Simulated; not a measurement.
# C11H8O2: single points with varied inputs

Aim: run C11H8O2 under a spread of inputs, and see what each costs and gives.

Computed with an electronic-structure code, Gaussian basis. Level: the settings change from run to run.

**1. The relaxed structure**

The geometry comes from an earlier relaxation with PBE0-D4 in a triple-zeta def2 set; it is a stationary point, not always the lowest conformer.

SMILES `O=C(O)c1ccc2ccccc2c1`, 21 atoms, charge 0, spin multiplicity 1.

Atoms are counted from 1 here; the program's logs count them from 0.

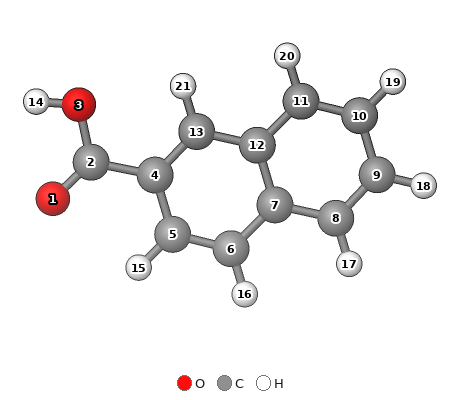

The structure; oxygen red, carbon grey, hydrogen white; atoms are numbered from 1 in the order of the file.

**2. wB97X/def2-mTZVPP**

Set apart from the defaults: charge +1, multiplicity 2, restricted open-shell orbitals, relativity set to none.

File in.yaml:

```yaml
crystal:
  periodic: [false, false, false]
  atoms:
    - {symbol: O, position_ang: [-0.635048, 0.087549, -4.136168]}
    - {symbol: C, position_ang: [0.164425, -0.117349, -3.259123]}
    - {symbol: O, position_ang: [1.434052, -0.478442, -3.520254]}
    - {symbol: C, position_ang: [-0.126822, -0.004365, -1.814653]}
    - {symbol: C, position_ang: [-1.434538, 0.370555, -1.435094]}
    - {symbol: C, position_ang: [-1.757777, 0.489469, -0.116150]}
    - {symbol: C, position_ang: [-0.797886, 0.241823, 0.891691]}
    - {symbol: C, position_ang: [-1.101512, 0.356322, 2.264319]}
    - {symbol: C, position_ang: [-0.147995, 0.109127, 3.213583]}
    - {symbol: C, position_ang: [1.155926, -0.264785, 2.835760]}
    - {symbol: C, position_ang: [1.480768, -0.384138, 1.513389]}
    - {symbol: C, position_ang: [0.518473, -0.135612, 0.510140]}
    - {symbol: C, position_ang: [0.826666, -0.251336, -0.859312]}
    - {symbol: H, position_ang: [1.506754, -0.519929, -4.483250]}
    - {symbol: H, position_ang: [-2.161032, 0.557486, -2.215887]}
    - {symbol: H, position_ang: [-2.761257, 0.777158, 0.178344]}
    - {symbol: H, position_ang: [-2.106024, 0.644277, 2.555323]}
    - {symbol: H, position_ang: [-0.394074, 0.200658, 4.265279]}
    - {symbol: H, position_ang: [1.900789, -0.457503, 3.598991]}
    - {symbol: H, position_ang: [2.483180, -0.671718, 1.214784]}
    - {symbol: H, position_ang: [1.828431, -0.538548, -1.154812]}
basis:
  gaussian: {orbitals: def2-mTZVPP}
total_charge: 1
magnetization: {spin_polarized: false, initial_magnetization: 1}
hamiltonian: {xc: {name: wB97X}, pseudopotentials: {relativity: none}}
```

Started as:

```
dft run in.yaml --threads 5 --pin off --events-out ev --progress --plain --max-ram 66560MiB --backend cuda --devices 0, --max-vram 37GiB
```

The program printed:

```text
Functional definition: wB97X
  name "wB97X"
  cite "Chai & Head-Gordon, J. Chem. Phys. 128, 084106 (2008) doi:10.1063/1.2834918"
  cite "Becke, J. Chem. Phys. 107, 8554 (1997) doi:10.1063/1.475007"
  parameter omega = 0.3/bohr
  parameter cx = 0.157706
  parameter cx1 = 0.726479
  parameter cx2 = 1.04760
  parameter cx3 = -5.70635
  parameter cx4 = 13.2794
  parameter css1 = -4.33879
  parameter css2 = 18.2308
  parameter css3 = -31.7430
  parameter css4 = 17.2901
  parameter cos1 = 2.37031
  parameter cos2 = -11.3995
  parameter cos3 = 6.58405
  parameter cos4 = -3.78132
  # The coefficients of nought are those of the uniform gas.
  exchange = spin_sum(e_x_unif_sr(omega)*poly(b97_u_x, 1 - cx, cx1, cx2, cx3, cx4)) + cx*exact_x_sr(omega)
      + exact_x_lr(omega)
  correlation = spin_sum(e_c_pw_same_spin*poly(b97_u_same, 1, css1, css2, css3, css4))
      + integral(e_c_pw_opposite_spin*poly(b97_u_opposite, 1, cos1, cos2, cos3, cos4))
2790 factors; their error is unknown
612 factors; integrals over basis functions are off by at most 8.1e-6 eV
mean field evaluation 1: about -15613.3003 eV, gradient 7.6e1 eV
mean field evaluation 2: about -15607.1205 eV, gradient 8.8e1 eV
mean field evaluation 4: about -15623.9257 eV, gradient 1.6e1 eV
mean field evaluation 8: about -15624.5244 eV, gradient 3.1e-1 eV
mean field evaluation 16: about -15624.5194 eV, gradient 1.8e-2 eV
mean field evaluation 32: about -15613.2989 eV, gradient 7.6e1 eV
mean field -15624.51938043 eV, -574.1904965511 hartree, gradient 4.1e-5 eV, S^2 0.750000; 4 other end points of the search recorded, 0 dependent functions left out
reference -15624.51934365 eV, -574.1904951997 hartree; 45, 44 occupied and 252, 253 virtual orbitals, 2790 factors
Total energy: -15624.51934365 eV, -574.1904951997 hartree
```

It took 23 s on 1 × H100 (card shared with other runs) with 5 threads of AMD EPYC 7R13, shared host.

**3. B97/def2-SVPD**

Set apart from the defaults: multiplicity 3, the search for lower states set to full.

in.yaml, as its differences from that of step 2:

```diff
@@ -25,5 +25,5 @@
 basis:
-  gaussian: {orbitals: def2-mTZVPP}
-total_charge: 1
-magnetization: {spin_polarized: false, initial_magnetization: 1}
-hamiltonian: {xc: {name: wB97X}, pseudopotentials: {relativity: none}}
+  gaussian: {orbitals: def2-SVPD}
+magnetization: {spin_polarized: true, initial_magnetization: 2}
+hamiltonian: {xc: {name: B97}}
+scf: {lower_state_search: full}
```

Same command.

The program printed (excerpt; [...] marks lines left out):

```text
Functional definition: B97
  name "B97"
  cite "Becke, J. Chem. Phys. 107, 8554 (1997) doi:10.1063/1.475007"
[...]
      + integral(e_c_pw_opposite_spin*poly(b97_u_opposite, cos0, cos1, cos2))
2741 factors; their error is unknown
[...]
mean field -15613.42498928 eV, -573.7827851964 hartree, gradient 2.0e-5 eV, S^2 2.021223; 10 other end points of the search recorded, 0 dependent functions left out
reference -15613.42503146 eV, -573.7827867467 hartree; 46, 44 occupied and 284, 286 virtual orbitals, 2741 factors
Total energy: -15613.42503146 eV, -573.7827867467 hartree
```

Run time: 48 s. Hardware: 1 × H100 (card shared with other runs) with 5 threads of AMD EPYC 7R13, shared host.

⟨S²⟩ 2.021.

**4. BLYP/aug-pcseg-2**

Options: a grid of angular degree 47.

in.yaml, as its differences from that of step 3:

```diff
@@ -25,5 +25,3 @@
 basis:
-  gaussian: {orbitals: def2-SVPD}
-magnetization: {spin_polarized: true, initial_magnetization: 2}
-hamiltonian: {xc: {name: B97}}
-scf: {lower_state_search: full}
+  gaussian: {orbitals: aug-pcseg-2, final_grid: {core_spheres: 20, valence_spheres: 16, degree: 47}}
+hamiltonian: {xc: {name: BLYP}}
```

The command is unchanged.

The program printed:

```text
Functional definition: BLYP
  name "BLYP"
  cite "Becke, Phys. Rev. A 38, 3098 (1988) doi:10.1103/PhysRevA.38.3098"
  cite "Lee, Yang & Parr, Phys. Rev. B 37, 785 (1988) doi:10.1103/PhysRevB.37.785"
  parameter beta = 0.0042
  parameter a = 0.04918
  parameter b = 0.132
  parameter c = 0.2533
  parameter d = 0.349
  exchange = b88_x(beta = beta)
  correlation = lyp_c(a = a, b = b, c = c, d = d)
3094 factors; their error is unknown
mean field evaluation 1: about -15602.9758 eV, gradient 1.1e2 eV
mean field evaluation 2: about -15532.0615 eV, gradient 2.1e2 eV
mean field evaluation 4: about -15630.5672 eV, gradient 3.6e1 eV
mean field evaluation 8: about -15633.2093 eV, gradient 4.5e-1 eV
mean field evaluation 16: about -15633.0386 eV, gradient 1.7e-2 eV
mean field -15633.03855317 eV, -574.5035703750 hartree, gradient 2.2e-5 eV, S^2 0.000000; 0 other end points of the search recorded, 12 dependent functions left out
reference -15633.03914911 eV, -574.5035922754 hartree; 45, 45 occupied and 725, 725 virtual orbitals, 3094 factors
Total energy: -15633.03914911 eV, -574.5035922754 hartree
```

Wall time 15 s (1 × H100 (card shared with other runs) with 5 threads of AMD EPYC 7R13, shared host); peak host memory 1.4 GiB.

**5. B97M-V/cc-pVTZ-DK**

in.yaml, as its differences from that of step 4:

```diff
@@ -25,3 +25,3 @@
 basis:
-  gaussian: {orbitals: aug-pcseg-2, final_grid: {core_spheres: 20, valence_spheres: 16, degree: 47}}
-hamiltonian: {xc: {name: BLYP}}
+  gaussian: {orbitals: cc-pVTZ-DK}
+hamiltonian: {xc: {name: B97M-V}}
```

Launched as before.

The program printed (excerpt; [...] marks lines left out):

```text
Functional definition: B97M-V
  name "B97M-V"
  cite "Mardirossian & Head-Gordon, J. Chem. Phys. 142, 074111 (2015) doi:10.1063/1.4907719"
  cite "Becke, J. Chem. Phys. 107, 8554 (1997) doi:10.1063/1.475007"
  cite "Vydrov & Van Voorhis, J. Chem. Phys. 133, 244103 (2010) doi:10.1063/1.3521275"
  # Of w^i u^j: cxij and so on, Table III.
[...]
  gx(w, u) = cx00 + cx01*u + cx02*u^2 + (cx10 + cx11*u)*w
  gss(w, u) = css00 + css02*u^2 + css10*w + (css32*w^3 + css42*w^4)*u^2
  gos(w, u) = cos00 + cos01*u + cos03*u^3 + cos10*w + cos32*w^3*u^2
[...]
      + integral(e_c_pw_mod_opposite_spin*gos(b97_w_opposite, b97_u_opposite)) + vv10(b, c)
2629 factors; their error is unknown
[...]
mean field -15644.62797816 eV, -574.9294738877 hartree, gradient 2.2e-5 eV, S^2 0.000000; 0 other end points of the search recorded, 0 dependent functions left out
reference -15644.62805380 eV, -574.9294766673 hartree; 45, 45 occupied and 457, 457 virtual orbitals, 2629 factors
Total energy: -15644.62805380 eV, -574.9294766673 hartree
Relativity: scalar
```

It took 16 s on 1 × H100 (card shared with other runs) with 5 threads of AMD EPYC 7R13, shared host.

**6. B2PLYP/6-31++G****

This run has atoms shaken by 0.03 Å.

File in.yaml:

```yaml
crystal:
  periodic: [false, false, false]
  atoms:
    - {symbol: O, position_ang: [-0.592801, 0.085518, -4.140946]}
    - {symbol: C, position_ang: [0.167705, -0.126981, -3.304350]}
    - {symbol: O, position_ang: [1.407732, -0.534954, -3.517351]}
    - {symbol: C, position_ang: [-0.142901, -0.019009, -1.798870]}
    - {symbol: C, position_ang: [-1.439056, 0.345266, -1.424164]}
    - {symbol: C, position_ang: [-1.755148, 0.542922, -0.135543]}
    - {symbol: C, position_ang: [-0.733763, 0.267765, 0.860989]}
    - {symbol: C, position_ang: [-1.070304, 0.376023, 2.256848]}
    - {symbol: C, position_ang: [-0.083600, 0.061132, 3.191798]}
    - {symbol: C, position_ang: [1.164083, -0.261535, 2.861175]}
    - {symbol: C, position_ang: [1.475058, -0.363767, 1.485748]}
    - {symbol: C, position_ang: [0.525781, -0.181357, 0.540871]}
    - {symbol: C, position_ang: [0.795301, -0.215420, -0.902367]}
    - {symbol: H, position_ang: [1.458800, -0.533439, -4.501319]}
    - {symbol: H, position_ang: [-2.147591, 0.558765, -2.252691]}
    - {symbol: H, position_ang: [-2.747717, 0.761551, 0.187991]}
    - {symbol: H, position_ang: [-2.116392, 0.619640, 2.528362]}
    - {symbol: H, position_ang: [-0.415970, 0.170494, 4.262045]}
    - {symbol: H, position_ang: [1.900971, -0.458346, 3.621234]}
    - {symbol: H, position_ang: [2.474210, -0.690912, 1.194509]}
    - {symbol: H, position_ang: [1.816121, -0.595717, -1.137555]}
basis:
  gaussian: {orbitals: "6-31++G**"}
hamiltonian: {xc: {name: B2PLYP}}
output: {forces: true}
```

The command is unchanged.

The program printed (excerpt; [...] marks lines left out):

```text
Functional definition: B2PLYP
  name "B2PLYP"
  cite "Grimme, J. Chem. Phys. 124, 034108 (2006) doi:10.1063/1.2148954"
  cite "Becke, Phys. Rev. A 38, 3098 (1988) doi:10.1103/PhysRevA.38.3098"
  cite "Lee, Yang & Parr, Phys. Rev. B 37, 785 (1988) doi:10.1103/PhysRevB.37.785"
[...]
2621 factors; integrals over basis functions are off by at most 1.4e-3 eV
[...]
mean field -15600.11943941 eV, -573.2938152575 hartree, gradient 4.3e-6 eV, S^2 0.000000; 0 other end points of the search recorded, 0 dependent functions left out
13 core orbitals not correlated: weight in the atoms' cores, before any rotation towards them, 1.000 or more for the frozen orbitals, at most 0.000 for the correlated occupied ones
reference -15600.11971385 eV, -573.2938253429 hartree; 32, 32 occupied and 250, 250 virtual orbitals, 2621 factors
second order -60.24466801 eV of doubles, -0.00000000 eV of singles
[...]
Atom 11 at     0.525781    -0.181357     0.540871 Å, force    -0.227165     0.896624    -4.030159 eV/Å
Atom 12 at     0.795301    -0.215420    -0.902367 Å, force     3.753724    -1.920188     3.404173 eV/Å
Atom 13 at     1.458800    -0.533439    -4.501319 Å, force     0.420516    -0.190964     0.562707 eV/Å
Atom 14 at    -2.147591     0.558765    -2.252691 Å, force     0.361981    -0.304995     0.744124 eV/Å
Atom 15 at    -2.747717     0.761551     0.187991 Å, force    -0.524003     0.369055     0.169911 eV/Å
Atom 16 at    -2.116392     0.619640     2.528362 Å, force     0.875351    -0.047584     0.031044 eV/Å
Atom 17 at    -0.415970     0.170494     4.262045 Å, force     0.660161    -0.293074    -1.020252 eV/Å
Atom 18 at     1.900971    -0.458346     3.621234 Å, force     0.273884    -0.046791     0.037651 eV/Å
Atom 19 at     2.474210    -0.690912     1.194509 Å, force    -0.130795     0.171566    -0.001002 eV/Å
Atom 20 at     1.816121    -0.595717    -1.137555 Å, force    -0.876486     0.597407    -0.260457 eV/Å
Dipole moment:     0.204387    -0.070916     0.298989 e Å
```

Run time: 15 s. Hardware: 1 × H100 (card shared with other runs) with 5 threads of AMD EPYC 7R13, shared host; peak host memory 2 GiB.

Largest force 7.089 eV/Å, dipole 1.77 D.

(Continued in part 2 of 2.)
